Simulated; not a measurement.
## WB₂: geometry relaxation (part 1 of 2)

WB₂ (P6/mmm, 3 atoms in the cell), computed with DFT PBE, scalar-relativistic, plane waves, PAW, no spin polarisation.

The structure derives from an entry of the Crystallography Open Database.

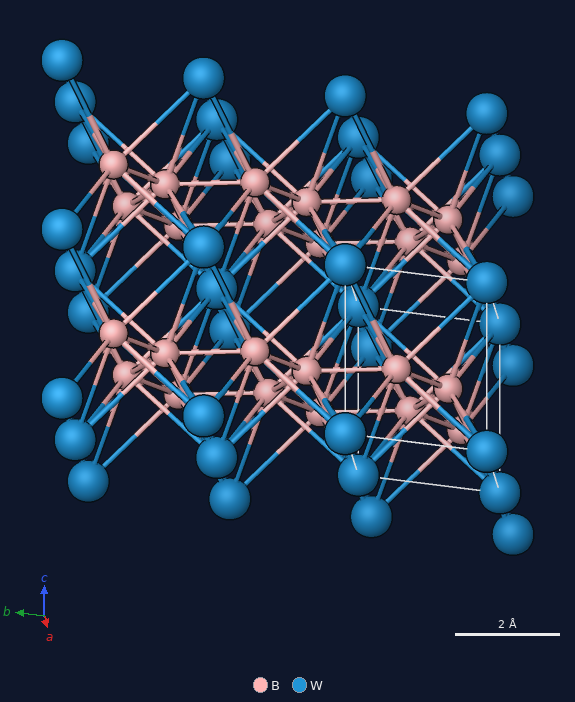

The starting structure (ball-and-stick view of the cell of the calculation, repeated 2 × 3 × 2, seen at an oblique angle).

Key numbers

| quantity | value |
| --- | --- |
| outcome | converged |
| space group (tolerance 0.01 Å) | P6/mmm (191) |
| electrons treated | 20 |
| free energy | −10696.8957 eV |
| Fermi energy | 20.392 eV |
| gap on the k-point mesh | none (metallic) |
| pressure | 0.00 GPa |
| final volume | 26.57 Å³ |
| largest force (length of the vector) at the end | under 0.001 eV/Å |
| final cell | a = 3.023 Å, b = 3.023 Å, c = 3.357 Å, α = 90.00°, β = 90.00°, γ = 120.00° |
| hardware | 8 threads of AMD EPYC (Zen 5), 24 GiB of memory available, shared host |
| wall time | 1.5 s (CPU time 8.3 s) |
| peak memory | 0.47 GiB |

Remarks

Spin–orbit coupling is left out, which matters for W.

The input
```yaml
crystal:
  lattice:
    - [3.0151856111, 0.0, 0.0]
    - [-1.5075928056, 2.6112273364, 0.0]
    - [0.0, 0.0, 3.3773783466]
  atoms:
    - { symbol: B, position: [0.3333333333, 0.6666666667, 0.5] }
    - { symbol: B, position: [0.6666666667, 0.3333333333, 0.5] }
    - { symbol: W, position: [0.0, 0.0, 0.0] }
basis:
  ecutwfc: 420
  ecutrho_ratio: 4
kpoints:
  mp_grid: { grid: [14, 14, 10] }
hamiltonian:
  xc: pbe
scf:
  occupations: { method: gaussian, width: 0.05 }
output:
  forces: true
  stress: true
  eigenvalues: true
relax:
  f_tol: 0.01
  max_steps: 30
  cell: { stress_tol: 0.04 }
```

Launch command:
```bash
dft run input.yaml --threads 8 --pin off --max-ram 15360MiB --backend cpu --events-out ev --progress --plain --runs-dir out
```

The program's output
```
Engine: dft, x86_64-unknown-linux-gnu
Pseudopotentials: kind: paw
Pseudopotential: B, paw, valence charge 3, recommended cutoff 420 eV (normal), B.paw
Pseudopotential: W, paw, valence charge 14, recommended cutoff 420 eV (normal), W.paw
Functional definition: PBE
  parameter kappa = 0.804
  parameter beta = 0.06672455060314922
  exchange = pbe_x(kappa = kappa, mu = beta*pi^2/3)
  correlation = pbe_c(beta = beta)
Crystal: 3 atoms, lattice volume = 26.591 Å³
Basis set: ecut = 420 eV, 539 PW (Γ), exchange–correlation on 48×48×48 points (8 copies of the dense FFT grid, shifted against one another)
Bands: 14, of which v1, the nominal top of the filled ones, is band 10 counted from 1 (9 counted from 0)
Symmetry: 24 space group operations
Space group: P6/mmm (ITA 191), of the structure as read, at distance tolerance 3.0e-5 Å
k-points: 144 of 1960
Non-local potential: B, projectors of the file, l = 0: 2, l = 1: 2, l = 2: 1
Non-local potential: W, projectors of the file, l = 0: 3, l = 1: 2, l = 2: 2, l = 3: 1
PAW form: soft (Blöchl's): semilocal exchange-correlation on the pseudo side does not see the compensation charge
PAW one-centre angular grid: B, 110 points (default); XC on 64 Gauss nodes
PAW one-centre angular grid: W, 590 points (default); XC on 64 Gauss nodes
Initial density: superposition of atomic densities (neutral atoms: chi_scale 0, normalization atom), corrected by the library's trained network
Initial wavefunctions: pseudopotential atomic-orbital guess
Functional: x = pbe(κ = 0.804, μ = 0.2195149727645171), c = pbe(β = 0.06672455060314922)
SCF iter   1: F=—  HF=-10696.896178 eV  |F-HF|=—  |Δ(HF+E_count)|=         —  Δρ=4.36e-3  dr2=6.40e-3  ethr=1.77e-3  ⟨swp⟩=5.6  Hψ=10887  notcnv=0
preconditioner: auto → none  [metal: Δε(μ)=0.013 eV  Ē_g=9.462 eV  σ=0.050 eV  W_gap=0.14  n_scr=8 (ndim 8)  ℏωp=24.9 eV  f_vac=0.000  D(μ)=1.91/eV (n_scr^D=20)  sad-step TF]
SCF iter   2: F=—  HF=-10696.895578 eV  |F-HF|=—  |Δ(HF+E_count)|=   6.00e-4  Δρ=2.48e-3  dr2=2.65e-3  ethr=3.20e-5  ⟨swp⟩=1.4  Hψ=3374  notcnv=0
SCF iter   3: F=—  HF=-10696.895007 eV  |F-HF|=—  |Δ(HF+E_count)|=   5.71e-4  Δρ=2.68e-4  dr2=6.63e-6  ethr=1.33e-5  ⟨swp⟩=2.4  Hψ=2927  notcnv=0
SCF iter   4: F=—  HF=-10696.895006 eV  |F-HF|=—  |Δ(HF+E_count)|=   1.15e-6  Δρ=6.07e-5  dr2=7.57e-7  ethr=3.32e-8  ⟨swp⟩=2.0  Hψ=3400  notcnv=0
iter 5 did not close the SCF: its close was put off for the readings that it lacked (scf_convergence_deferred on its scf_iter line)
SCF iter   5: F=-10696.895006 eV  HF=-10696.895006 eV  |F-HF|=3.39e-9  |Δ(HF+E_count)|=   1.25e-7  Δρ=9.45e-6  dr2=6.13e-9  ethr=3.79e-9  ⟨swp⟩=3.0  Hψ=3470  notcnv=0
SCF iter   6: F=-10696.895006 eV  HF=-10696.895006 eV  |F-HF|=2.91e-11  |Δ(HF+E_count)|=   4.30e-9  Δρ=1.20e-6  dr2=1.29e-10  ethr=3.07e-11  ⟨swp⟩=2.4  Hψ=6615  notcnv=0
the search or the solves at the SCF's close seem to have found levels that the self-consistency loop had missed (the run counts 1). By its estimate they hold under 1e-12 electrons; where the run keeps them, the occupations were computed again with them
SCF 1 converged in 6 iterations: F = -10696.895006 eV  dr2 = 1.29e-10
  greatest PAW one-centre occupation: 0.999 electrons in one spin orbital (limit 2), on the W atom at site 2 (counted from 0), in its partial waves of l = 0
relax step   1: F+E_penalty+E_count = -10696.89500565 eV  Δ(F+E_penalty+E_count) = +0.000e0 eV  max|allowed force component| = 3.516e-16 eV/Å  Δτ_max = 0.0000 Å  P = +0.016 GPa  Ω = 26.591 Å³  (6 SCF iters, dr2 threshold 1.00e-7 eV, accepted)
Crystal: 3 atoms, lattice volume = 26.567 Å³
Initial density: handed on by an earlier stage of this run
Initial wavefunctions: those handed on with the density
iter 1 solved again at ethr=1.93e-7 eV; its pass at ethr=3.10e-3 eV (dr2=3.87e-5 eV) is discarded
SCF iter   1: F=—  HF=-10696.895524 eV  |F-HF|=—  |Δ(HF+E_count)|=         —  Δρ=6.17e-4  dr2=4.61e-5  ethr=1.93e-7  ⟨swp⟩=2.5  Hψ=12458  notcnv=0
preconditioner: auto → none  [metal: Δε(μ)=0.008 eV  Ē_g=9.487 eV  σ=0.050 eV  W_gap=0.10  n_scr=8 (ndim 8)  ℏωp=25.0 eV  f_vac=0.000  D(μ)=1.93/eV (n_scr^D=20)]
SCF iter   2: F=—  HF=-10696.895517 eV  |F-HF|=—  |Δ(HF+E_count)|=   7.28e-6  Δρ=2.91e-4  dr2=7.94e-6  ethr=1.93e-7  ⟨swp⟩=1.5  Hψ=2248  notcnv=0
SCF iter   3: F=—  HF=-10696.895516 eV  |F-HF|=—  |Δ(HF+E_count)|=   7.91e-7  Δρ=5.03e-5  dr2=5.32e-7  ethr=3.97e-8  ⟨swp⟩=1.3  Hψ=2337  notcnv=0
iter 4 did not close the SCF: its close was put off for the readings that it lacked (scf_convergence_deferred on its scf_iter line)
SCF iter   4: F=-10696.895516 eV  HF=-10696.895516 eV  |F-HF|=9.46e-10  |Δ(HF+E_count)|=   1.44e-7  Δρ=4.82e-6  dr2=1.76e-9  ethr=2.66e-9  ⟨swp⟩=2.4  Hψ=3025  notcnv=0
iter 5 did not close the SCF: its close was put off for the readings that it lacked (scf_convergence_deferred on its scf_iter line)
SCF iter   5: F=-10696.895516 eV  HF=-10696.895516 eV  |F-HF|=3.64e-12  |Δ(HF+E_count)|=   1.44e-9  Δρ=8.96e-7  dr2=9.66e-11  ethr=8.78e-12  ⟨swp⟩=2.3  Hψ=3238  notcnv=0
SCF iter   6: F=-10696.895516 eV  HF=-10696.895516 eV  |F-HF|=5.46e-12  |Δ(HF+E_count)|=  9.09e-12  Δρ=4.44e-8  dr2=4.59e-13  ethr=1.00e-12  ⟨swp⟩=1.2  Hψ=5034  notcnv=0
SCF 2 converged in 6 iterations: F = -10696.895516 eV  dr2 = 4.59e-13
relax step   2: F+E_penalty+E_count = -10696.89551567 eV  Δ(F+E_penalty+E_count) = -5.100e-4 eV  max|allowed force component| = 2.035e-16 eV/Å  Δτ_max = 0.0000 Å  P = +0.201 GPa  Ω = 26.567 Å³  energy of the carried Pulay correction = +1.918e-5 eV  (6 SCF iters, dr2 threshold 3.00e-7 eV, accepted)
Crystal: 3 atoms, lattice volume = 26.626 Å³
Basis set: ecut = 420 eV, 527 PW (Γ), exchange–correlation on 48×48×48 points (8 copies of the dense FFT grid, shifted against one another)
iter 1 solved again at ethr=1.97e-6 eV; its pass at ethr=3.10e-3 eV (dr2=3.94e-4 eV) is discarded
SCF iter   1: F=—  HF=-10696.895587 eV  |F-HF|=—  |Δ(HF+E_count)|=         —  Δρ=1.21e-3  dr2=4.26e-4  ethr=1.97e-6  ⟨swp⟩=2.0  Hψ=12625  notcnv=0
preconditioner: auto → none  [metal: Δε(μ)=0.013 eV  Ē_g=9.473 eV  σ=0.050 eV  W_gap=0.14  n_scr=8 (ndim 8)  ℏωp=24.9 eV  f_vac=0.000  D(μ)=1.87/eV (n_scr^D=20)]
SCF iter   2: F=—  HF=-10696.895499 eV  |F-HF|=—  |Δ(HF+E_count)|=   8.82e-5  Δρ=4.92e-4  dr2=6.04e-5  ethr=1.97e-6  ⟨swp⟩=1.7  Hψ=2427  notcnv=0
SCF iter   3: F=—  HF=-10696.895484 eV  |F-HF|=—  |Δ(HF+E_count)|=   1.49e-5  Δρ=5.66e-5  dr2=7.19e-7  ethr=3.02e-7  ⟨swp⟩=1.9  Hψ=2388  notcnv=0
iter 4 did not close the SCF: its close was put off for the readings that it lacked (scf_convergence_deferred on its scf_iter line)
SCF iter   4: F=-10696.895484 eV  HF=-10696.895484 eV  |F-HF|=4.49e-9  |Δ(HF+E_count)|=   1.96e-7  Δρ=1.50e-5  dr2=3.02e-8  ethr=3.60e-9  ⟨swp⟩=2.2  Hψ=3004  notcnv=0
iter 5 did not close the SCF: its close was put off for the readings that it lacked (scf_convergence_deferred on its scf_iter line)
SCF iter   5: F=-10696.895484 eV  HF=-10696.895484 eV  |F-HF|=2.86e-10  |Δ(HF+E_count)|=   5.68e-9  Δρ=3.15e-6  dr2=1.37e-9  ethr=1.51e-10  ⟨swp⟩=2.4  Hψ=2805  notcnv=0
SCF iter   6: F=-10696.895484 eV  HF=-10696.895484 eV  |F-HF|=1.82e-12  |Δ(HF+E_count)|=  2.71e-10  Δρ=3.24e-7  dr2=1.02e-11  ethr=6.86e-12  ⟨swp⟩=1.2  Hψ=5685  notcnv=0
SCF 3 converged in 6 iterations: F = -10696.895484 eV  dr2 = 1.02e-11
relax step   3: F+E_penalty+E_count = -10696.89548362 eV  Δ(F+E_penalty+E_count) = +3.204e-5 eV  max|allowed force component| = 3.238e-16 eV/Å  Δτ_max = 0.0000 Å  P = -0.670 GPa  Ω = 26.626 Å³  energy of the carried Pulay correction = -8.595e-5 eV  (6 SCF iters, dr2 threshold 3.00e-7 eV, accepted)
Crystal: 3 atoms, lattice volume = 26.565 Å³
iter 1 solved again at ethr=7.09e-7 eV; its pass at ethr=3.10e-3 eV (dr2=1.42e-4 eV) is discarded
SCF iter   1: F=—  HF=-10696.895736 eV  |F-HF|=—  |Δ(HF+E_count)|=         —  Δρ=5.51e-4  dr2=1.45e-4  ethr=7.09e-7  ⟨swp⟩=2.4  Hψ=12116  notcnv=0
preconditioner: auto → none  [metal: Δε(μ)=0.003 eV  Ē_g=9.496 eV  σ=0.050 eV  W_gap=0.04  n_scr=8 (ndim 8)  ℏωp=25.0 eV  f_vac=0.000  D(μ)=1.86/eV (n_scr^D=20)]
SCF iter   2: F=—  HF=-10696.895706 eV  |F-HF|=—  |Δ(HF+E_count)|=   2.99e-5  Δρ=2.03e-4  dr2=1.82e-5  ethr=7.09e-7  ⟨swp⟩=1.6  Hψ=2403  notcnv=0
iter 3 did not close the SCF: its close was put off for the readings that it lacked (scf_convergence_deferred on its scf_iter line)
SCF iter   3: F=-10696.895701 eV  HF=-10696.895701 eV  |F-HF|=1.42e-7  |Δ(HF+E_count)|=   5.15e-6  Δρ=2.34e-5  dr2=1.93e-7  ethr=9.09e-8  ⟨swp⟩=1.9  Hψ=2439  notcnv=0
iter 4 did not close the SCF: its close was put off for the readings that it lacked (scf_convergence_deferred on its scf_iter line)
SCF iter   4: F=-10696.895701 eV  HF=-10696.895701 eV  |F-HF|=6.18e-11  |Δ(HF+E_count)|=   4.21e-8  Δρ=5.83e-6  dr2=4.59e-9  ethr=9.63e-10  ⟨swp⟩=2.2  Hψ=2779  notcnv=0
iter 5 did not close the SCF: its close was put off for the readings that it lacked (scf_convergence_deferred on its scf_iter line)
SCF iter   5: F=-10696.895701 eV  HF=-10696.895701 eV  |F-HF|=2.76e-10  |Δ(HF+E_count)|=   1.15e-9  Δρ=1.49e-6  dr2=4.88e-10  ethr=2.30e-11  ⟨swp⟩=2.2  Hψ=3002  notcnv=0
SCF iter   6: F=-10696.895701 eV  HF=-10696.895701 eV  |F-HF|=3.64e-12  |Δ(HF+E_count)|=  2.00e-11  Δρ=1.62e-7  dr2=2.21e-12  ethr=2.44e-12  ⟨swp⟩=1.1  Hψ=5482  notcnv=0
SCF 4 converged in 6 iterations: F = -10696.895701 eV  dr2 = 2.21e-12
relax step   4: F+E_penalty+E_count = -10696.89570065 eV  Δ(F+E_penalty+E_count) = -2.170e-4 eV  max|allowed force component| = 3.516e-16 eV/Å  Δτ_max = 0.0000 Å  P = +0.097 GPa  Ω = 26.565 Å³  energy of the carried Pulay correction = +3.832e-6 eV  (6 SCF iters, dr2 threshold 3.00e-7 eV, accepted)
Crystal: 3 atoms, lattice volume = 26.574 Å³
iter 1 solved again at ethr=6.61e-9 eV; its pass at ethr=3.10e-3 eV (dr2=1.32e-6 eV) is discarded
```
